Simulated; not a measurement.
# Al₂P (doublet): wB97M-V, B2PLYP, RPA-PBE over vertical spin and charge gaps and displaced geometries, cc-pVDZ, part 2 of 2

Gaussian basis; cc-pVDZ, all electrons in the functionals, frozen cores in the correlation of double hybrids and RPA.

### 14 RPA-PBE, charge 0, doublet

in.yaml

```yaml
crystal:
  periodic: [false, false, false]
  atoms:
    - {symbol: Al, position_ang: [0.000000, 0.000000, 2.199700]}
    - {symbol: P, position_ang: [0.000000, 0.000000, 0.000000]}
    - {symbol: Al, position_ang: [0.000000, 0.000000, -2.199700]}
basis:
  gaussian: {orbitals: cc-pVDZ}
magnetization: {spin_polarized: true, initial_magnetization: 1}
hamiltonian: {xc: {name: PBE}}
correlation: {method: rpa, electrons: outside_noble_gas}
```

Started as:

```console
$ dft run in.yaml --threads 1 --pin off --events-out ev --progress --plain --max-ram 2393MiB
```

The log of the run, cut to the lines that bear on the results:

```text
Functional definition: PBE
  name "PBE"
  cite "Perdew, Burke & Ernzerhof, Phys. Rev. Lett. 77, 3865 (1996) doi:10.1103/PhysRevLett.77.3865"
  parent pbe
[...]
556 factors; integrals over basis functions are off by at most 7.0e-4 eV
[...]
mean field -22469.69162543 eV, -825.7459367306 hartree, gradient 6.1e-7 eV, S^2 0.756507; 5 other end points of the search recorded, 0 dependent functions left out
15 core orbitals not correlated: weight in the atoms' cores, before any rotation towards them, 1.000 or more for the frozen orbitals, at most 0.000 for the correlated occupied ones
reference -22435.83438640 eV, -824.5017061454 hartree; 6, 5 occupied and 33, 34 virtual orbitals, 556 factors
Total energy: -22446.47766015 eV, -824.8928392417 hartree
```

It took 6.5 s on 1 thread of Arm Neoverse V1, shared host.

From the report: ⟨S²⟩ of the determinant 0.757 (pure doublet: 0.75).

### 15 RPA-PBE, charge 0, quartet

Changes to in.yaml since step 14:

```diff
@@ -8,3 +8,3 @@
   gaussian: {orbitals: cc-pVDZ}
-magnetization: {spin_polarized: true, initial_magnetization: 1}
+magnetization: {spin_polarized: true, initial_magnetization: 3}
 hamiltonian: {xc: {name: PBE}}
```

Same command.

The log of the run, cut to the lines that bear on the results:

```text
Functional definition: PBE
  name "PBE"
  cite "Perdew, Burke & Ernzerhof, Phys. Rev. Lett. 77, 3865 (1996) doi:10.1103/PhysRevLett.77.3865"
  parent pbe
[...]
556 factors; integrals over basis functions are off by at most 7.0e-4 eV
[...]
mean field -22467.48094582 eV, -825.6646957532 hartree, gradient 7.8e-7 eV, S^2 3.754685; 13 other end points of the search recorded, 0 dependent functions left out
15 core orbitals not correlated: weight in the atoms' cores, before any rotation towards them, 1.000 or more for the frozen orbitals, at most 0.000 for the correlated occupied ones
reference -22434.05615699 eV, -824.4363574201 hartree; 7, 4 occupied and 32, 35 virtual orbitals, 556 factors
Total energy: -22444.23080243 eV, -824.8102687432 hartree
```

Wall time 16 s (1 thread of Arm Neoverse V1, shared host).

From the report: ⟨S²⟩ of the determinant 3.755 (pure quartet: 3.75).

From charge 0, doublet: +216.8 kJ/mol.

### 16 RPA-PBE, charge 1, singlet

Changes to in.yaml since step 15:

```diff
@@ -8,3 +8,4 @@
   gaussian: {orbitals: cc-pVDZ}
-magnetization: {spin_polarized: true, initial_magnetization: 3}
+total_charge: 1
+magnetization: {spin_polarized: true, initial_magnetization: 0}
 hamiltonian: {xc: {name: PBE}}
```

The command is unchanged.

The log of the run, cut to the lines that bear on the results:

```text
Functional definition: PBE
  name "PBE"
  cite "Perdew, Burke & Ernzerhof, Phys. Rev. Lett. 77, 3865 (1996) doi:10.1103/PhysRevLett.77.3865"
  parent pbe
[...]
556 factors; integrals over basis functions are off by at most 7.0e-4 eV
[...]
mean field -22462.01450378 eV, -825.4638077135 hartree, gradient 2.4e-6 eV, S^2 0.415768; 19 other end points of the search recorded, 0 dependent functions left out
15 core orbitals not correlated: weight in the atoms' cores, before any rotation towards them, 1.000 or more for the frozen orbitals, at most 0.000 for the correlated occupied ones
reference -22428.31913318 eV, -824.2255256838 hartree; 5, 5 occupied and 34, 34 virtual orbitals, 556 factors
Total energy: -22438.84180378 eV, -824.6122266955 hartree
```

It took 23 s on 1 thread of Arm Neoverse V1, shared host.

From the report: ⟨S²⟩ of the determinant 0.416 (pure singlet: 0.00).

From charge 0, doublet: +736.7 kJ/mol.

### 17 RPA-PBE, charge 1, triplet

Changes to in.yaml since step 16:

```diff
@@ -9,3 +9,3 @@
 total_charge: 1
-magnetization: {spin_polarized: true, initial_magnetization: 0}
+magnetization: {spin_polarized: true, initial_magnetization: 2}
 hamiltonian: {xc: {name: PBE}}
```

Launched as before.

The log of the run, cut to the lines that bear on the results:

```text
Functional definition: PBE
  name "PBE"
  cite "Perdew, Burke & Ernzerhof, Phys. Rev. Lett. 77, 3865 (1996) doi:10.1103/PhysRevLett.77.3865"
  parent pbe
[...]
556 factors; integrals over basis functions are off by at most 7.0e-4 eV
[...]
mean field -22461.85149271 eV, -825.4578171671 hartree, gradient 1.3e-6 eV, S^2 2.005659; 11 other end points of the search recorded, 0 dependent functions left out
15 core orbitals not correlated: weight in the atoms' cores, before any rotation towards them, 1.000 or more for the frozen orbitals, at most 0.000 for the correlated occupied ones
reference -22429.44361521 eV, -824.2668496359 hartree; 6, 4 occupied and 33, 35 virtual orbitals, 556 factors
Total energy: -22438.78221424 eV, -824.6100368205 hartree
```

Wall time 13 s (1 thread of Arm Neoverse V1, shared host).

From the report: ⟨S²⟩ of the determinant 2.006 (pure triplet: 2.00).

From charge 0, doublet: +742.5 kJ/mol.

### 18 RPA-PBE, displaced geometry v1

in.yaml

```yaml
crystal:
  periodic: [false, false, false]
  atoms:
    - {symbol: Al, position_ang: [-0.015433, -0.009008, 2.221340]}
    - {symbol: P, position_ang: [-0.016266, -0.025151, 0.010487]}
    - {symbol: Al, position_ang: [0.031698, 0.034159, -2.231827]}
basis:
  gaussian: {orbitals: cc-pVDZ}
magnetization: {spin_polarized: true, initial_magnetization: 1}
hamiltonian: {xc: {name: PBE}}
correlation: {method: rpa, electrons: outside_noble_gas}
```

Same command.

The log of the run, cut to the lines that bear on the results:

```text
Functional definition: PBE
  name "PBE"
  cite "Perdew, Burke & Ernzerhof, Phys. Rev. Lett. 77, 3865 (1996) doi:10.1103/PhysRevLett.77.3865"
  parent pbe
[...]
556 factors; integrals over basis functions are off by at most 7.0e-4 eV
[...]
mean field -22469.70337765 eV, -825.7463686165 hartree, gradient 9.0e-6 eV, S^2 0.756695; 6 other end points of the search recorded, 0 dependent functions left out
15 core orbitals not correlated: weight in the atoms' cores, before any rotation towards them, 1.000 or more for the frozen orbitals, at most 0.000 for the correlated occupied ones
reference -22435.83628909 eV, -824.5017760679 hartree; 6, 5 occupied and 33, 34 virtual orbitals, 556 factors
Total energy: -22446.50112021 eV, -824.8937013828 hartree
```

It took 9 s on 1 thread of Arm Neoverse V1, shared host.

From the report: ⟨S²⟩ of the determinant 0.757 (pure doublet: 0.75).

From charge 0, doublet: -2.3 kJ/mol.

### 19 RPA-PBE, displaced geometry v2

in.yaml

```yaml
crystal:
  periodic: [false, false, false]
  atoms:
    - {symbol: Al, position_ang: [0.084376, 0.005225, 2.194698]}
    - {symbol: P, position_ang: [-0.080498, 0.013599, 0.006591]}
    - {symbol: Al, position_ang: [-0.003878, -0.018825, -2.201289]}
basis:
  gaussian: {orbitals: cc-pVDZ}
magnetization: {spin_polarized: true, initial_magnetization: 1}
hamiltonian: {xc: {name: PBE}}
correlation: {method: rpa, electrons: outside_noble_gas}
```

Launched as before.

The log of the run, cut to the lines that bear on the results:

```text
Functional definition: PBE
  name "PBE"
  cite "Perdew, Burke & Ernzerhof, Phys. Rev. Lett. 77, 3865 (1996) doi:10.1103/PhysRevLett.77.3865"
  parent pbe
[...]
556 factors; integrals over basis functions are off by at most 7.0e-4 eV
[...]
mean field -22469.69468300 eV, -825.7460490940 hartree, gradient 6.2e-6 eV, S^2 0.756584; 6 other end points of the search recorded, 0 dependent functions left out
15 core orbitals not correlated: weight in the atoms' cores, before any rotation towards them, 1.000 or more for the frozen orbitals, at most 0.000 for the correlated occupied ones
reference -22435.83849992 eV, -824.5018573145 hartree; 6, 5 occupied and 33, 34 virtual orbitals, 556 factors
Total energy: -22446.48191741 eV, -824.8929956930 hartree
```

Wall time 8 s (1 thread of Arm Neoverse V1, shared host).

From the report: ⟨S²⟩ of the determinant 0.757 (pure doublet: 0.75).

From charge 0, doublet: -0.4 kJ/mol.

### 20 The comparison

No level is safe as a reference over these points; UCCSD(T) serves as a yardstick only. It comes from earlier runs at the same points. Energies in kJ/mol, counted from charge 0, doublet; blanks weren't run or aren't comparable.

| level | doublet to quartet | ionisation to the singlet cation | ionisation to the triplet cation | displacement v1 | displacement v2 |
| --- | --- | --- | --- | --- | --- |
| UCCSD(T) | 212.5 | 719.5 | 733.3 | -1.8 | -0.4 |
| wB97M-V | 243.4 | 739.1 | 730.7 | -0.9 | -0.4 |
| B2PLYP | 237.3 | 745.6 | 738.3 | -0.7 | -0.3 |
| RPA-PBE | 216.8 | 736.7 | 742.5 | -2.3 | -0.4 |

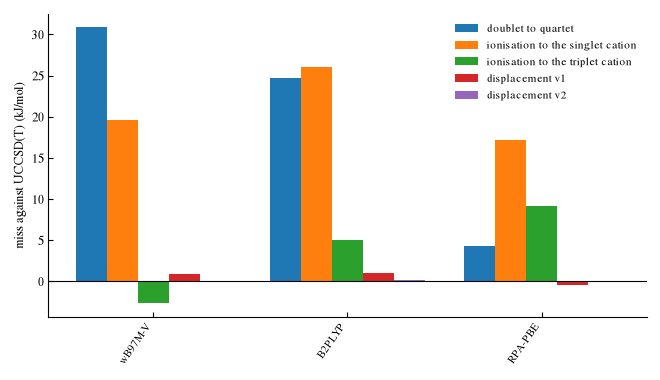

Misses of the gaps against UCCSD(T).

Largest miss and mean time a point (UCCSD(T) took 50 s a point; shared hosts):

| level | largest miss (kJ/mol) | where | time a point |
| --- | --- | --- | --- |
| wB97M-V | +30.9 | doublet to quartet | 37 s |
| B2PLYP | +26.1 | ionisation to the singlet cation | 17 s |
| RPA-PBE | +17.2 | ionisation to the singlet cation | 12 s |

### 21 Summary of results

This closing draws on all 2 parts.

```
                                  quantity                                            value
              doublet to quartet, UCCSD(T)                                     212.5 kJ/mol
ionisation to the singlet cation, UCCSD(T)                                     719.5 kJ/mol
ionisation to the triplet cation, UCCSD(T)                                     733.3 kJ/mol
                 displacement v1, UCCSD(T)                                      -1.8 kJ/mol
                 displacement v2, UCCSD(T)                                      -0.4 kJ/mol
                     largest miss, wB97M-V                +30.9 kJ/mol (doublet to quartet)
                      largest miss, B2PLYP  +26.1 kJ/mol (ionisation to the singlet cation)
                     largest miss, RPA-PBE  +17.2 kJ/mol (ionisation to the singlet cation)
```

Of the functionals, RPA-PBE keep the smallest largest miss at the points compared (at most 17.2 kJ/mol) and wB97M-V strays most (30.9 kJ/mol, at doublet to quartet). wB97M-V, B2PLYP, RPA-PBE clearly break the spin symmetry at some points (⟨S²⟩ up to 1.05 above the pure value), so energy there is bought with a mixed spin. Functionals and the yardstick converge differently with the basis, so part of each miss in cc-pVDZ is the basis. The yardstick itself may be off where one determinant is a poor start. The program flags that the yardstick's amplitudes may have other solutions at some points.
